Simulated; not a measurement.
## AlAs (F-43m): refractive index against wavelength

The refractive index of AlAs (F-43m) below the direct gap (2.05 eV on the mesh) is read from one computed spectrum, n = √(Re ε).

The structure is cubic, space group F-43m (No. 216). Conventional cell: a = 5.661 Å, b = 5.661 Å, c = 5.661 Å, α = 90.00°, β = 90.00°, γ = 90.00°. As on site c is surrounded by 4 Al at 2.45 Å. Al on site a has 4 As at 2.45 Å as nearest neighbours.

Method: PBE, independent particles, k-mesh 10×10×10 with interpolation inside its cells, Gaussian parameter 0.1 eV.

Launch of the response step: `dft run input.yaml --threads 4 --pin off --max-ram 8192MiB --backend cpu --events-out ev --progress --plain --runs-dir out`. The run took 9 s, on 4 threads of Arm Neoverse V1, on a shared host.

| wavelength (nm) | photon energy E (eV) | n |
| --- | --- | --- |
| 3000 | 0.413 | 3.1552 |
| 2000 | 0.620 | 3.1723 |
| 1550 | 0.800 | 3.1934 |
| 1310 | 0.946 | 3.2153 |
| 1064 | 1.165 | 3.2568 |
| 850 | 1.459 | ? |

In the single-oscillator model n² − 1 = E₀E_d/(E₀² − E²), so 1/(n² − 1) = E₀/E_d − E²/(E₀E_d) is linear in E².

Working, on the rows shown:

| x = E² (eV²) | y = 1/(n² − 1) |
| --- | --- |
| 0.170801 | 0.111666 |
| 0.384302 | 0.110333 |
| 0.639837 | 0.108722 |
| 0.895757 | 0.107088 |
| 1.35784 | 0.104094 |

Means: x̄ = 0.68971, ȳ = 0.10838. Σ(x − x̄)(y − ȳ) = -0.005449, Σ(x − x̄)² = 0.8539. Slope = -0.005449 / 0.8539 = -0.006381; intercept = ȳ − slope · x̄ = 0.11278. Turned back into n, the line misses the rows shown by at most 0.00033.

Q: What does the fit predict for the withheld row, and how well does it do?

A: At x = 2.1276 the line gives y = 0.099205, that is 3.3287. The run gave 3.3323, so the extrapolation is off by 0.0036, 2 % of the range in the table.

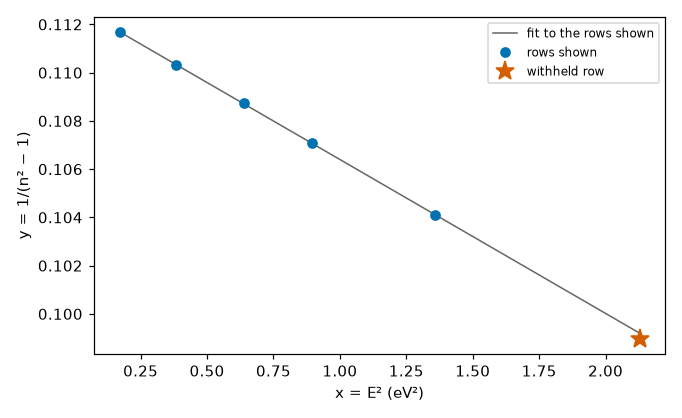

Refitted with all rows, the slope is -0.006491 and the intercept 0.11284. These give E₀ = √(intercept/−slope) = 4.17 eV and E_d = E₀/intercept = 36.9 eV; E₀ is 2.0 times the direct gap. The electronic limit at long wavelengths, without lattice vibrations, is n = √(1 + 1/intercept) = 3.140. Excitons are left out and so are local fields; PBE gaps are as a rule too small. Spin-orbit coupling is left out.
